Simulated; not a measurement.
Molecular dynamics, with input and output: La2Co3 (part 1 of 8)

System: La2Co3 (disordered cell, 15 atoms in the cell).
Method: DFT PBE, scalar-relativistic, plane waves, PAW, spin-polarised.

The structure derives from a Materials Project entry. It belongs to a series of runs on one base structure; here: melt, thermostat set to 2400 K. Figures and captions count atoms from 1; the log counts them from 0 in places.

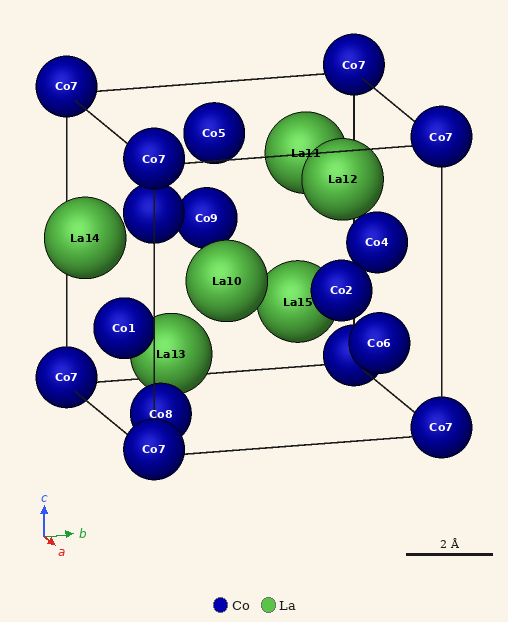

Fig. 1: The starting structure (spheres-only view of the cell of the calculation, seen slightly off an axis; atoms are numbered from 1 in the order of the input). An atom can appear more than once, as a periodic image.

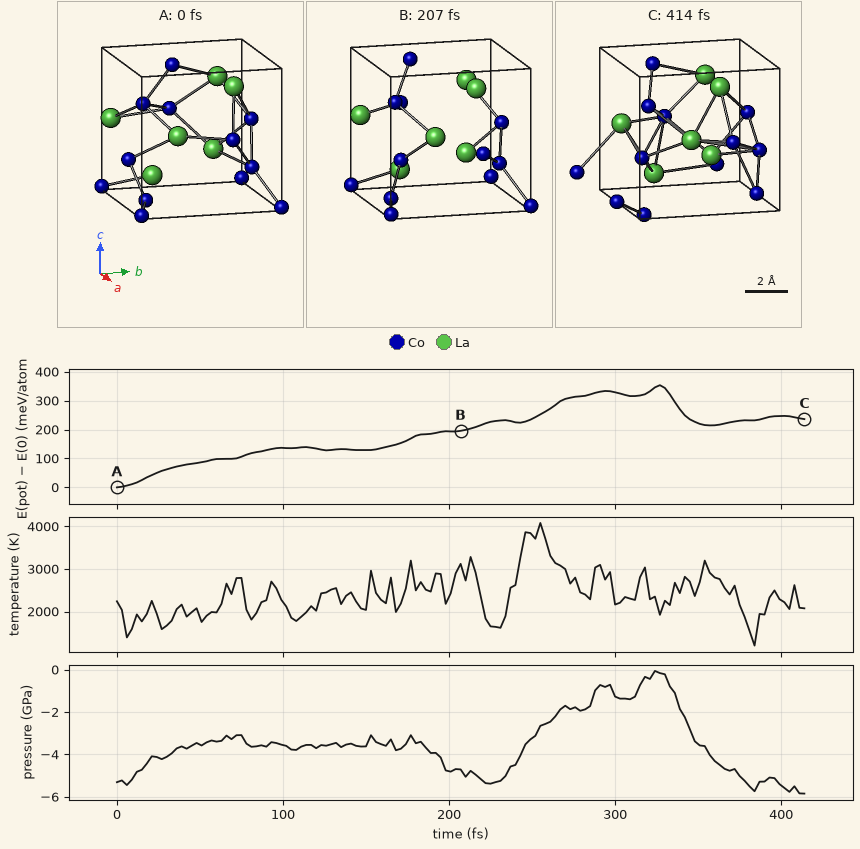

Fig. 2: Frames of the molecular dynamics (ball-and-stick, simulation cell, seen slightly off an axis) above the curves, on which the letters mark them. The trajectory kept here has 139 frames over 414 fs. The temperature starts at 2240 K, ranges from 1198 to 4083 K and averages 2564 K over the second half. The potential energy ends 236.2 meV/atom above its first value. With the common drift removed, the root-mean-square displacement is 0.85 Å, and Co7 has moved furthest (1.42 Å).

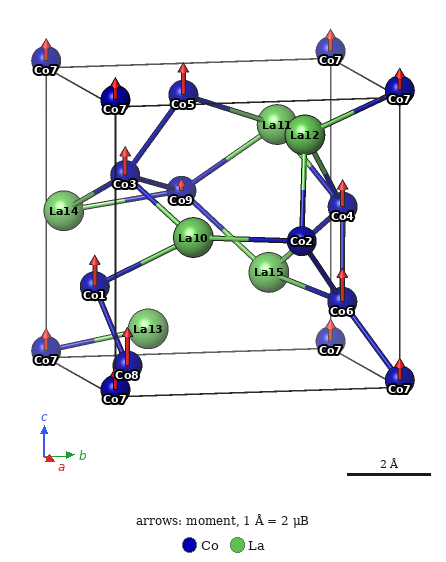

Fig. 3: Magnetic moments of the sites as red arrows (ball-and-stick view of the cell of the calculation, seen slightly off an axis; atoms are numbered from 1 in the order of the input); small moments hardly show. The run is collinear, so the axis drawn is arbitrary. Site moments: Co8 (1.91 μB); Co6 (1.68 μB); Co5 (1.60 μB); Co1 (1.56 μB); Co3 (1.42 μB); Co4 (1.35 μB); Co7 (1.12 μB), among others. They are counted near the atoms and needn't add up to the moment of the cell.

These pictures come from the run below.

Input file
```yaml
crystal:
  lattice:
    - [7.064945358, 0.0, 0.0]
    - [0.0, 7.064945358, 0.0]
    - [0.0, 0.0, 7.064945358]
  atoms:
    - { symbol: Co, position: [0.4903955833, 1.0511468417, 0.3109924973], spin: 0.983 }
    - { symbol: Co, position: [-0.0474200412, 0.6662462003, 0.5087459022], spin: 0.983 }
    - { symbol: Co, position: [0.4213797629, 0.1749181257, 0.681355022], spin: 0.983 }
    - { symbol: Co, position: [0.6255564305, 0.8897968323, 0.576157747], spin: 0.983 }
    - { symbol: Co, position: [0.5153909642, 0.356530146, -0.0351668679], spin: 0.983 }
    - { symbol: Co, position: [0.7735407315, 0.8526701474, 0.2695519786], spin: 0.983 }
    - { symbol: Co, position: [-0.0007861349, -0.0002100512, 1.02431139], spin: 0.983 }
    - { symbol: Co, position: [0.6925541178, 0.1168394033, 0.0623244735], spin: 0.983 }
    - { symbol: Co, position: [0.1962027914, 0.4274831364, 0.5884966959], spin: 0.983 }
    - { symbol: La, position: [0.6562345163, 0.3573283121, 0.4914748557], spin: 0.13 }
    - { symbol: La, position: [0.3429757595, 0.7279969964, 0.8268833946], spin: 0.13 }
    - { symbol: La, position: [0.8284800099, 0.7077296068, 0.8570251705], spin: 0.13 }
    - { symbol: La, position: [1.0857877324, 0.337502398, 0.1001816665], spin: 0.13 }
    - { symbol: La, position: [0.0473218097, 0.0499698132, 0.5117796128], spin: 0.13 }
    - { symbol: La, position: [0.3459180328, 0.6984788629, 0.3181568839], spin: 0.13 }
basis:
  ecutwfc: 420
kpoints:
  mp_grid: { grid: [1, 1, 1] }
hamiltonian:
  xc: pbe
scf:
  occupations: { method: gaussian, width: 0.1 }
  lower_state_search: "off"
  convergence: { dr2_threshold: 1.0e-06 }
output:
  forces: true
  stress: true
  eigenvalues: true
  populations: true
magnetization:
  spin_polarized: true
md:
  timestep: 3.0
  n_steps: 138
  ensemble: nvt_langevin
  friction: 0.04
  temperature: 2400
  initial_velocities: maxwell_boltzmann
  seed: 605708
```

Command:
```bash
dft run input.yaml --threads 8 --pin off --max-ram 14336MiB --backend cpu --events-out ev --progress --plain --runs-dir out
```

Output
```
Warning: md: disabling space-group detection — thermal motion breaks the input geometry's symmetry, so no spatial operation reduces the k-mesh or symmetrises the density; time reversal is kept, so that k and −k are solved as one point where they differ and the mesh holds both, and exact exchange and, on two spinor components, a DFT+U term hold to it where the run has them: on two components no moment then forms, and a state that bears one, which a typed moment (crystal.atoms[].spin; refused beside efield: under a hybrid functional) reaches, can lie lower, under hf by electronvolts; crystal.symmetry.detect: false (a key that needs symmetry detection or time reversal refuses this as the deck is read) with time_reversal: false beside it drops time reversal too
Warning: scf.convergence.dr2_threshold = 1e-6 eV is looser than this run's default, which is 1e-7 eV or tighter. The error in the forces grows as the threshold's square root, so leave the key out unless less accurate forces are enough
Warning: output.stress: scf.convergence.dr2_threshold = 1e-6 eV is looser than the 1.5e-9 eV advised for a printed stress (1e-10 eV for each atom of the cell: 15). What an SCF threshold leaves in a stress goes as its square root, and in the free energy as the threshold itself, and one threshold admits the most on a small cell: of the crystals measured, under no hybrid functional and no lock of the moments, on runs that ended without the residual-converged pass, on stresses that held no estimate of that error, the worst erred by over 100 MPa in a component at 1e-7 eV an atom and by under 5 at 1e-10. Set scf.convergence.dr2_threshold to 1.5e-9 eV or tighter. The threshold is an SCF's pass mark: one that does not reach it within its budget of iterations ends unconverged, or closes short of it on a stop that the run arms, and scf.convergence.dr2_threshold's page says what that costs each kind of run
La: projections on atomic orbitals take those of the free atom [Kr 4d10] 4f0 5s2 5p6 5d1 6s2, of charge +0.00 (hamiltonian.pseudopotentials.projection_atoms); the dataset's partial waves leave at most 1.9e-5 of an orbital's norm unspanned inside its sphere
Engine: dft, aarch64-unknown-linux-gnu
Pseudopotentials: kind: paw
Pseudopotential: Co, paw, valence charge 17, recommended cutoff 420 eV (normal), Co.paw
Pseudopotential: La, paw, valence charge 11, recommended cutoff 420 eV (normal), La.paw
Functional definition: PBE
  parameter kappa = 0.804
  parameter beta = 0.06672455060314922
  exchange = pbe_x(kappa = kappa, mu = beta*pi^2/3)
  correlation = pbe_c(beta = beta)
Crystal: 15 atoms, lattice volume = 352.636 Å³
Basis set: ecut = 420 eV, 6931 PW (Γ), exchange–correlation on 96×96×96 points (8 copies of the dense FFT grid, shifted against one another)
Bands: 138, of which v1, the nominal top of the filled ones, is band 110 counted from 1 (109 counted from 0)
Symmetry: 1 space group operations
k-points: 1
Non-local potential: Co, projectors of the file, l = 0: 3, l = 1: 2, l = 2: 3, l = 3: 1
Non-local potential: La, projectors of the file, l = 0: 3, l = 1: 2, l = 2: 2, l = 3: 3
PAW form: soft (Blöchl's): semilocal exchange-correlation on the pseudo side does not see the compensation charge
PAW one-centre angular grid: Co, 590 points (default); XC on 64 Gauss nodes
PAW one-centre angular grid: La, 590 points (default); XC on 64 Gauss nodes
Initial density: superposition of atomic densities (chi_scale 0.1, normalization cell, long waves kept (reshape's long-wave potential 0.04 eV rms))
Starting moments: Σ|m| = 9.627 μB on 15 of 15 sites
Initial wavefunctions: pseudopotential atomic-orbital guess
Functional: x = pbe(κ = 0.804, μ = 0.2195149727645171), c = pbe(β = 0.06672455060314922)
```

Cost: the PBE dynamics run behind this (15 atoms in its input) took 9.4 min on 8 threads of Arm Neoverse V1, with a peak memory of 0.69 GiB. The host was shared, and the program was a development build.
